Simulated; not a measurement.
# AlH₃− (doublet): inputs that go wrong at a displaced geometry (v2)

1 input is run for AlH₃− (doublet) as typed; the log has to tell whether the result can be used and what must change.

Program: an electronic-structure code, Gaussian basis. Level of theory: the settings change from run to run. These are calculated values, not measurements.

20 further runs of the same task are left out: 3 for a known fault of the program, 5 that didn't finish, 12 set aside as unsound or not needed.

## Step 1: The geometry

The geometry is a PBE0/def2-TZVPD stationary point (not a proven minimum) with its atoms shifted at random (size 0.100 Å).

4 atoms, charge -1, spin multiplicity 2.

Atoms are counted from 1 here; the program's logs count them from 0.

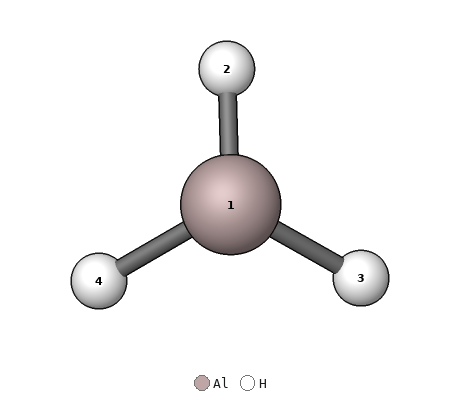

The geometry (aluminium light grey, hydrogen white); atoms are numbered from 1 in the order of the file.

## Step 2: Input 1

File in.yaml:

```yaml
crystal:
  periodic: [false, false, false]
  atoms:
    - {symbol: Al, position_ang: [0.008765, 0.003076, -0.052163]}
    - {symbol: H, position_ang: [1.402964, 0.024308, 0.467529]}
    - {symbol: H, position_ang: [-0.870491, 1.325270, 0.452230]}
    - {symbol: H, position_ang: [-0.767100, -1.431919, 0.476587]}
basis:
  gaussian: {orbitals: def2-SVP, point_charges: [{charge: 0.50, position_ang: [4.381, -0.546, -0.423]}]}
total_charge: -1
magnetization: {spin_polarized: false, initial_magnetization: 1}
correlation: {active_space: {ras: {orbitals: [3, 1, 24], electrons: 27, max_holes: 2, max_particles: 2}, fixed_orbitals: true}}
accuracy: high
output: {forces: true}
```

Launch:

```
$ dft run in.yaml --threads 1 --pin off --events-out ev --progress --plain --max-ram 2393MiB
```

Standard output:

```text
Functional definition: HF
  name "HF"
  cite "Fock, Z. Phys. 61, 126 (1930) doi:10.1007/BF01340294"
  parent pbe
  exchange = exact_x
  correlation = 0
630 factors; integrals over basis functions are off by at most 3.7e-9 eV
mean field evaluation 1: about -6627.9539 eV, gradient 9.4e0 eV
mean field evaluation 2: about -6627.9564 eV, gradient 9.4e0 eV
mean field evaluation 4: about -6628.6293 eV, gradient 4.0e-1 eV
mean field evaluation 8: about -6628.6307 eV, gradient 2.2e-4 eV
mean field -6628.63066300 eV, -243.5976838179 hartree, gradient 1.2e-8 eV, S^2 0.750000; 0 other end points of the search recorded, 0 dependent functions left out
reference -6628.63066300 eV, -243.5976838179 hartree; 9, 8 occupied and 24, 25 virtual orbitals, 630 factors
Error: 27 electrons in 28 orbitals form no window around the highest filled level of the reference
```

Wall time 0.18 s (1 thread of Arm Neoverse V1, shared host).

Diagnosis: The run stopped with an error. The electron count of the restricted space is wrong. Cure: count the correlated electrons again.

## Step 3: Summary

| input | level | ended | cause | time |
| --- | --- | --- | --- | --- |
| 1 | CISD/def2-SVP | stopped by an error | the electron count of the restricted space is wrong | 0.18 s |

1 stopped by an error.
